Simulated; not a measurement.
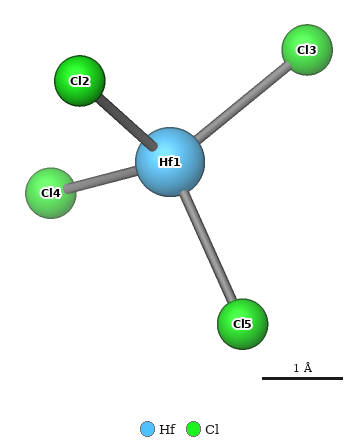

Fig. 1: The structure as given in the input (ball-and-stick view, seen at a tilt; atoms are numbered from 1 in the order of the input). Sticks mark near contacts. Bond lengths as drawn: Cl–Hf 2.34 Å.

## Molecular dynamics, with input and output: HfCl4

System: HfCl4.
Method: RKS r2SCAN/def2-SVP.

The geometry comes from this level: PBE-D4/def2-SVP. Figures and captions count atoms from 1; the log counts them from 0 in places.

The input
```yaml
crystal:
  periodic: [false, false, false]
  atoms:
    - {symbol: Hf, position_ang: [0.000018, 0.000044, -0.000060]}
    - {symbol: Cl, position_ang: [0.009719, -0.015871, 2.336838]}
    - {symbol: Cl, position_ang: [2.200147, 0.009637, -0.788090]}
    - {symbol: Cl, position_ang: [-1.108747, 1.911226, -0.761439]}
    - {symbol: Cl, position_ang: [-1.101128, -1.905037, -0.787250]}
basis:
  gaussian: {orbitals: def2-SVP}
hamiltonian: {xc: {name: r2SCAN}}
md: {timestep: 1 fs, n_steps: 15, ensemble: nvt_nose_hoover, temperature: 500, initial_velocities: maxwell_boltzmann, seed: 210}
scf: {omitted_lower_state_checks: [starts]}
```

Run on 2 threads of Arm Neoverse V2, 23 GiB of memory available, shared host.

Launched with:
```bash
dft run in.yaml --threads 2 --pin off --events-out ev --progress --plain --max-ram 4352MiB
```

Output
```
Functional definition: r2SCAN
  name "r2SCAN"
  cite "Furness, Kaplan, Ning, Perdew & Sun, J. Phys. Chem. Lett. 11, 8208 (2020) doi:10.1021/acs.jpclett.0c02405"
  cite "Furness, Kaplan, Ning, Perdew & Sun, J. Phys. Chem. Lett. 11, 9248 (2020) doi:10.1021/acs.jpclett.0c03077"
  parent r2scan
  parameter k0 = 0.174
  parameter k1 = 0.065
  parameter a1 = 4.9479
  exchange = r2scan_x(k0 = k0, k1 = k1, a1 = a1)
  correlation = r2scan_c
these checks for a lower state are left out or cut short: starts
1094 factors; their error is unknown
mean field evaluation 1: about -51387.5584 eV, gradient 1.9e1 eV
mean field evaluation 2: about -51384.6848 eV, gradient 3.8e1 eV
mean field evaluation 4: about -51388.4447 eV, gradient 9.8e-1 eV
mean field evaluation 8: about -51388.3486 eV, gradient 2.9e-1 eV
mean field -51388.34866288 eV, -1888.4869810871 hartree, gradient 3.7e-5 eV, S^2 0.000000; 0 other end points of the search recorded, 0 dependent functions left out
the calculation of the forces begins
reference -51388.34868976 eV, -1888.4869820748 hartree; 40, 40 occupied and 64, 64 virtual orbitals, 1094 factors
md step     0: t =     0.00 fs  T =   500.0 K  F+E_penalty+E_count = -51388.34866288 eV  E_kin = 0.193890 eV  conserved = -51388.15477288 eV  (24 SCF iters)
these checks for a lower state are left out or cut short: starts, cluster_reference, orbital_swaps, neighbouring_geometries, increment
1094 factors; their error is unknown
mean field evaluation 16: about -51388.4449 eV, gradient 6.3e0 eV
mean field -51388.34665455 eV, -1888.4869072823 hartree, gradient 1.6e-5 eV, S^2 0.000000; 0 other end points of the search recorded, 0 dependent functions left out
[... from here on the field's lines of each further geometry are left out, up to the last ...]
md step     1: t =     1.00 fs  T =   494.8 K  F+E_penalty+E_count = -51388.34665455 eV  E_kin = 0.191886 eV  conserved = -51388.15476820 eV  (29 SCF iters)
md step     2: t =     2.00 fs  T =   485.8 K  F+E_penalty+E_count = -51388.34315081 eV  E_kin = 0.188390 eV  conserved = -51388.15476144 eV  (29 SCF iters)
md step     3: t =     3.00 fs  T =   473.2 K  F+E_penalty+E_count = -51388.33824938 eV  E_kin = 0.183498 eV  conserved = -51388.15475323 eV  (29 SCF iters)
md step     4: t =     4.00 fs  T =   457.3 K  F+E_penalty+E_count = -51388.33207029 eV  E_kin = 0.177332 eV  conserved = -51388.15474381 eV  (29 SCF iters)
md step     5: t =     5.00 fs  T =   438.5 K  F+E_penalty+E_count = -51388.32475341 eV  E_kin = 0.170032 eV  conserved = -51388.15473326 eV  (29 SCF iters)
md step     6: t =     6.00 fs  T =   417.1 K  F+E_penalty+E_count = -51388.31645577 eV  E_kin = 0.161756 eV  conserved = -51388.15472215 eV  (29 SCF iters)
md step     7: t =     7.00 fs  T =   393.7 K  F+E_penalty+E_count = -51388.30734572 eV  E_kin = 0.152672 eV  conserved = -51388.15471006 eV  (29 SCF iters)
md step     8: t =     8.00 fs  T =   368.7 K  F+E_penalty+E_count = -51388.29760136 eV  E_kin = 0.142960 eV  conserved = -51388.15469849 eV  (29 SCF iters)
md step     9: t =     9.00 fs  T =   342.5 K  F+E_penalty+E_count = -51388.28740265 eV  E_kin = 0.132799 eV  conserved = -51388.15468667 eV  (30 SCF iters)
md step    10: t =    10.00 fs  T =   315.6 K  F+E_penalty+E_count = -51388.27693196 eV  E_kin = 0.122372 eV  conserved = -51388.15467510 eV  (30 SCF iters)
md step    11: t =    11.00 fs  T =   288.5 K  F+E_penalty+E_count = -51388.26636944 eV  E_kin = 0.111859 eV  conserved = -51388.15466355 eV  (31 SCF iters)
md step    12: t =    12.00 fs  T =   261.6 K  F+E_penalty+E_count = -51388.25589234 eV  E_kin = 0.101437 eV  conserved = -51388.15465282 eV  (30 SCF iters)
md step    13: t =    13.00 fs  T =   235.4 K  F+E_penalty+E_count = -51388.24567052 eV  E_kin = 0.091274 eV  conserved = -51388.15464252 eV  (31 SCF iters)
md step    14: t =    14.00 fs  T =   210.3 K  F+E_penalty+E_count = -51388.23586602 eV  E_kin = 0.081533 eV  conserved = -51388.15463271 eV  (31 SCF iters)
the calculation of the forces begins
reference -51388.22665779 eV, -1888.4824974825 hartree; 40, 40 occupied and 64, 64 virtual orbitals, 1094 factors
these checks for a lower state are left out or cut short: starts
1094 factors; their error is unknown
mean field -51388.22663093 eV, -1888.4824964956 hartree, gradient 9.5e-6 eV, S^2 0.000000; 0 other end points of the search recorded, 0 dependent functions left out
the calculation of the forces begins
reference -51388.22665779 eV, -1888.4824974825 hartree; 40, 40 occupied and 64, 64 virtual orbitals, 1094 factors
md step    15: t =    15.00 fs  T =   186.6 K  F+E_penalty+E_count = -51388.22663093 eV  E_kin = 0.072362 eV  conserved = -51388.15462387 eV  (32 SCF iters)
```

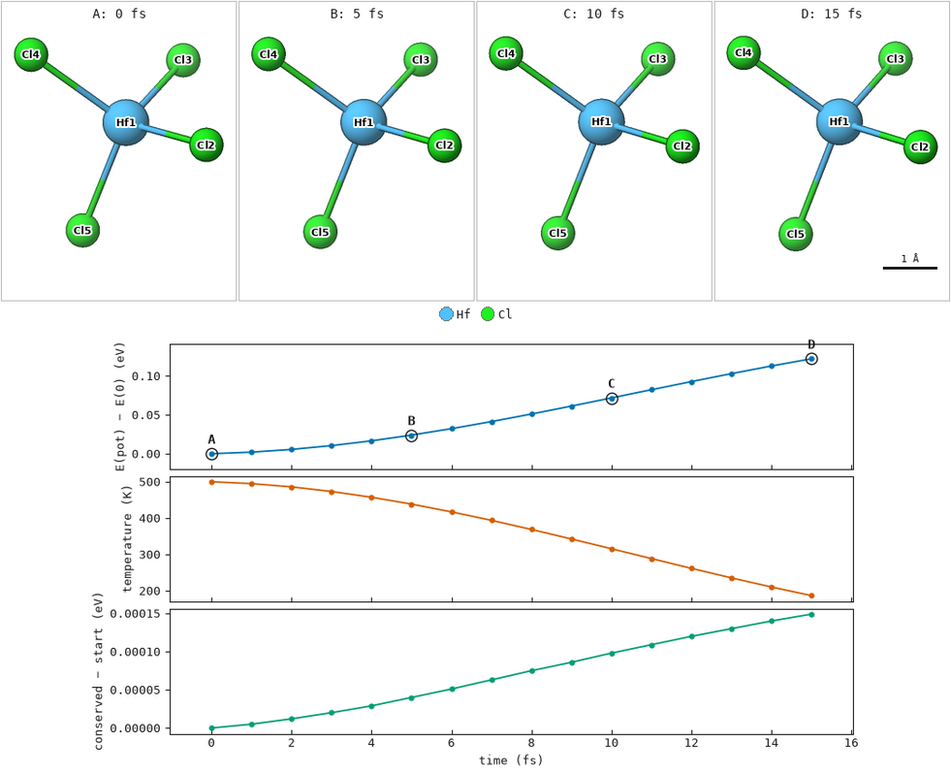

Fig. 2: Frames of the molecular dynamics (ball-and-stick, seen at a tilt) above the curves, on which the letters mark them. The trajectory kept here has 16 frames over 15 fs. The temperature starts at 500 K, ranges from 187 to 500 K and averages 276 K over the second half. The potential energy ends 0.122 eV above its first value. The conserved quantity stays within 0.00015 eV. After an unweighted best fit of the last frame on the first, the root-mean-square displacement is 0.06 Å.

```
Total energy: -51388.22665779 eV, -1888.4824974825 hartree
Atom 0 at     0.007632     0.009305     0.002556 Å, force    -0.325040    -0.672672     0.112323 eV/Å
Atom 1 at    -0.029089    -0.033096     2.398633 Å, force     0.063962     0.052944    -1.010531 eV/Å
Atom 2 at     2.223344     0.019168    -0.840878 Å, force    -0.626385     0.003836     0.285713 eV/Å
Atom 3 at    -1.103683     1.943867    -0.776381 Å, force     0.271796    -0.487844     0.202678 eV/Å
Atom 4 at    -1.128917    -1.976612    -0.794488 Å, force     0.615667     1.103736     0.409817 eV/Å
Dipole moment:     0.035483     0.064547    -0.004736 e Å
Checks for a lower state left out: starts
```

Trajectory as extended XYZ (Å, eV, eV/Å), 16 frames, from step=0 to step=15
```
5
Properties=species:S:1:pos:R:3:forces:R:3 step=0 time_fs=0.0 energy=-51388.34866 temperature=500.0
Hf    0.0000    0.0000   -0.0001    0.0000   0.0001  -0.0002
Cl    0.0097   -0.0159    2.3368   -0.0003   0.0006  -0.0725
Cl    2.2001    0.0096   -0.7881   -0.0688  -0.0002   0.0245
Cl   -1.1087    1.9112   -0.7614    0.0347  -0.0597   0.0237
Cl   -1.1011   -1.9050   -0.7873    0.0343   0.0593   0.0244
5
Properties=species:S:1:pos:R:3:forces:R:3 step=1 time_fs=1.0 energy=-51388.34666 temperature=494.8
Hf    0.0006    0.0008    0.0001   -0.0314  -0.0658   0.0104
Cl    0.0071   -0.0171    2.3419    0.0035   0.0043  -0.1581
Cl    2.2023    0.0103   -0.7919   -0.1185   0.0004   0.0461
Cl   -1.1087    1.9139   -0.7626    0.0562  -0.0973   0.0392
Cl   -1.1035   -1.9108   -0.7881    0.0901   0.1584   0.0623
5
Properties=species:S:1:pos:R:3:forces:R:3 step=2 time_fs=2.0 energy=-51388.34315 temperature=485.8
Hf    0.0011    0.0015    0.0003   -0.0616  -0.1290   0.0208
Cl    0.0045   -0.0182    2.3469    0.0074   0.0081  -0.2414
Cl    2.2044    0.0109   -0.7956   -0.1672   0.0011   0.0674
Cl   -1.1086    1.9165   -0.7638    0.0773  -0.1342   0.0544
Cl   -1.1059   -1.9165   -0.7890    0.1440   0.2541   0.0988
5
Properties=species:S:1:pos:R:3:forces:R:3 step=3 time_fs=3.0 energy=-51388.33825 temperature=473.2
Hf    0.0017    0.0022    0.0004   -0.0904  -0.1895   0.0308
Cl    0.0018   -0.0194    2.3518    0.0115   0.0119  -0.3221
Cl    2.2064    0.0115   -0.7994   -0.2146   0.0017   0.0882
Cl   -1.1085    1.9190   -0.7650    0.0977  -0.1701   0.0693
Cl   -1.1083   -1.9222   -0.7898    0.1958   0.3461   0.1337
5
Properties=species:S:1:pos:R:3:forces:R:3 step=4 time_fs=4.0 energy=-51388.33207 temperature=457.3
Hf    0.0022    0.0029    0.0006   -0.1179  -0.2471   0.0405
Cl   -0.0008   -0.0206    2.3566    0.0157   0.0157  -0.3999
Cl    2.2084    0.0122   -0.8031   -0.2605   0.0022   0.1087
Cl   -1.1083    1.9216   -0.7661    0.1175  -0.2050   0.0837
Cl   -1.1106   -1.9277   -0.7905    0.2452   0.4342   0.1670
5
Properties=species:S:1:pos:R:3:forces:R:3 step=5 time_fs=5.0 energy=-51388.32475 temperature=438.5
Hf    0.0028    0.0036    0.0007   -0.1439  -0.3015   0.0496
Cl   -0.0034   -0.0218    2.3613    0.0200   0.0194  -0.4745
Cl    2.2104    0.0128   -0.8067   -0.3048   0.0027   0.1286
Cl   -1.1082    1.9240   -0.7672    0.1366  -0.2387   0.0977
Cl   -1.1128   -1.9331   -0.7913    0.2922   0.5180   0.1985
5
Properties=species:S:1:pos:R:3:forces:R:3 step=6 time_fs=6.0 energy=-51388.31646 temperature=417.1
Hf    0.0033    0.0043    0.0009   -0.1683  -0.3525   0.0583
Cl   -0.0060   -0.0230    2.3659    0.0243   0.0231  -0.5456
Cl    2.2122    0.0134   -0.8104   -0.3472   0.0031   0.1480
Cl   -1.1080    1.9264   -0.7683    0.1548  -0.2710   0.1112
Cl   -1.1149   -1.9384   -0.7920    0.3365   0.5973   0.2281
5
Properties=species:S:1:pos:R:3:forces:R:3 step=7 time_fs=7.0 energy=-51388.30735 temperature=393.7
Hf    0.0039    0.0050    0.0011   -0.1912  -0.4002   0.0665
Cl   -0.0086   -0.0241    2.3704    0.0286   0.0267  -0.6131
Cl    2.2139    0.0141   -0.8140   -0.3877   0.0035   0.1666
Cl   -1.1077    1.9288   -0.7694    0.1721  -0.3020   0.1242
Cl   -1.1170   -1.9436   -0.7926    0.3782   0.6720   0.2559
5
Properties=species:S:1:pos:R:3:forces:R:3 step=8 time_fs=8.0 energy=-51388.29760 temperature=368.7
Hf    0.0044    0.0056    0.0012   -0.2125  -0.4447   0.0742
Cl   -0.0112   -0.0253    2.3747    0.0330   0.0303  -0.6769
Cl    2.2156    0.0147   -0.8176   -0.4260   0.0038   0.1845
Cl   -1.1074    1.9310   -0.7704    0.1885  -0.3314   0.1365
Cl   -1.1189   -1.9485   -0.7931    0.4172   0.7420   0.2817
5
Properties=species:S:1:pos:R:3:forces:R:3 step=9 time_fs=9.0 energy=-51388.28740 temperature=342.5
Hf    0.0049    0.0062    0.0014   -0.2325  -0.4860   0.0813
Cl   -0.0138   -0.0264    2.3787    0.0374   0.0338  -0.7367
Cl    2.2171    0.0153   -0.8211   -0.4621   0.0040   0.2016
Cl   -1.1071    1.9332   -0.7714    0.2038  -0.3593   0.1482
Cl   -1.1208   -1.9533   -0.7936    0.4534   0.8075   0.3056
5
Properties=species:S:1:pos:R:3:forces:R:3 step=10 time_fs=10.0 energy=-51388.27693 temperature=315.6
Hf    0.0054    0.0068    0.0016   -0.2510  -0.5243   0.0879
Cl   -0.0164   -0.0276    2.3826    0.0418   0.0372  -0.7926
Cl    2.2185    0.0160   -0.8245   -0.4959   0.0042   0.2179
Cl   -1.1067    1.9352   -0.7723    0.2181  -0.3854   0.1592
Cl   -1.1225   -1.9578   -0.7940    0.4871   0.8683   0.3276
5
Properties=species:S:1:pos:R:3:forces:R:3 step=11 time_fs=11.0 energy=-51388.26637 temperature=288.5
Hf    0.0059    0.0074    0.0018   -0.2683  -0.5597   0.0940
Cl   -0.0189   -0.0287    2.3863    0.0462   0.0406  -0.8445
Cl    2.2198    0.0166   -0.8279   -0.5272   0.0043   0.2333
Cl   -1.1062    1.9372   -0.7732    0.2312  -0.4097   0.1695
Cl   -1.1241   -1.9621   -0.7943    0.5180   0.9245   0.3477
5
Properties=species:S:1:pos:R:3:forces:R:3 step=12 time_fs=12.0 energy=-51388.25589 temperature=261.6
Hf    0.0063    0.0079    0.0020   -0.2843  -0.5921   0.0996
Cl   -0.0215   -0.0298    2.3898    0.0507   0.0439  -0.8923
Cl    2.2209    0.0172   -0.8313   -0.5559   0.0043   0.2478
Cl   -1.1057    1.9391   -0.7741    0.2432  -0.4322   0.1789
Cl   -1.1255   -1.9661   -0.7945    0.5464   0.9762   0.3660
5
Properties=species:S:1:pos:R:3:forces:R:3 step=13 time_fs=13.0 energy=-51388.24567 temperature=235.4
Hf    0.0068    0.0084    0.0022   -0.2991  -0.6217   0.1045
Cl   -0.0240   -0.0309    2.3930    0.0551   0.0470  -0.9359
Cl    2.2219    0.0179   -0.8346   -0.5821   0.0042   0.2614
Cl   -1.1051    1.9408   -0.7749    0.2540  -0.4528   0.1877
Cl   -1.1268   -1.9699   -0.7946    0.5721   1.0232   0.3824
5
Properties=species:S:1:pos:R:3:forces:R:3 step=14 time_fs=14.0 energy=-51388.23587 temperature=210.3
Hf    0.0072    0.0089    0.0024   -0.3126  -0.6485   0.1087
Cl   -0.0266   -0.0320    2.3959    0.0596   0.0500  -0.9754
Cl    2.2227    0.0185   -0.8378   -0.6056   0.0041   0.2740
Cl   -1.1044    1.9424   -0.7757    0.2635  -0.4713   0.1956
Cl   -1.1279   -1.9734   -0.7946    0.5951   1.0657   0.3970
5
Properties=species:S:1:pos:R:3:forces:R:3 step=15 time_fs=15.0 energy=-51388.22663 temperature=186.6
Hf    0.0076    0.0093    0.0026   -0.3250  -0.6727   0.1123
Cl   -0.0291   -0.0331    2.3986    0.0640   0.0529  -1.0105
Cl    2.2233    0.0192   -0.8409   -0.6264   0.0038   0.2857
Cl   -1.1037    1.9439   -0.7764    0.2718  -0.4878   0.2027
Cl   -1.1289   -1.9766   -0.7945    0.6157   1.1037   0.4098
```

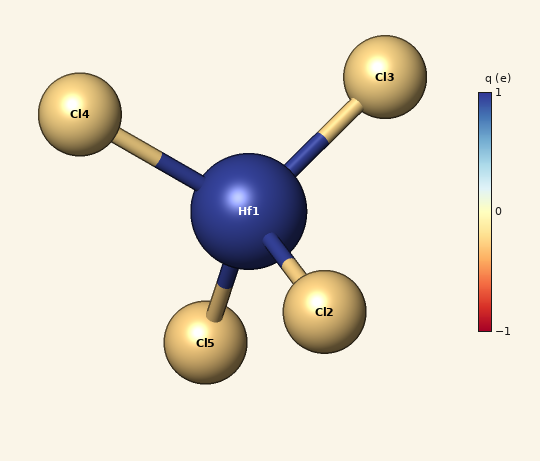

Fig. 3: Mulliken charges, as the colour of each atom (ball-and-stick view, seen at a tilt; atoms are numbered from 1 in the order of the input). By element: Hf +0.96 and Cl −0.26 to −0.23 e.

Summary

| quantity | value |
| --- | --- |
| outcome | finished |
| mean temperature over the second half | 276 K |
| trajectory | 15 steps, 15 fs |
| ensemble | nvt_nose_hoover |
| temperature in the input | 500 K |
| time step | 1 fs |
| potential energy (last step) | −51388.2267 eV |
| SCF solution under orbital rotations (last step) | stable |
| largest force (length of the vector) (last step) | 1.329 eV/Å |
| dipole moment (last step) | 0.35 D |
| wall time | 1.7 min (CPU time 3.3 min) |
| peak memory | 0.4 GiB |

Remarks

So short a trajectory is not equilibrated. The mean temperature stays far from the 500 K of the thermostat over the second half: the run isn't equilibrated.
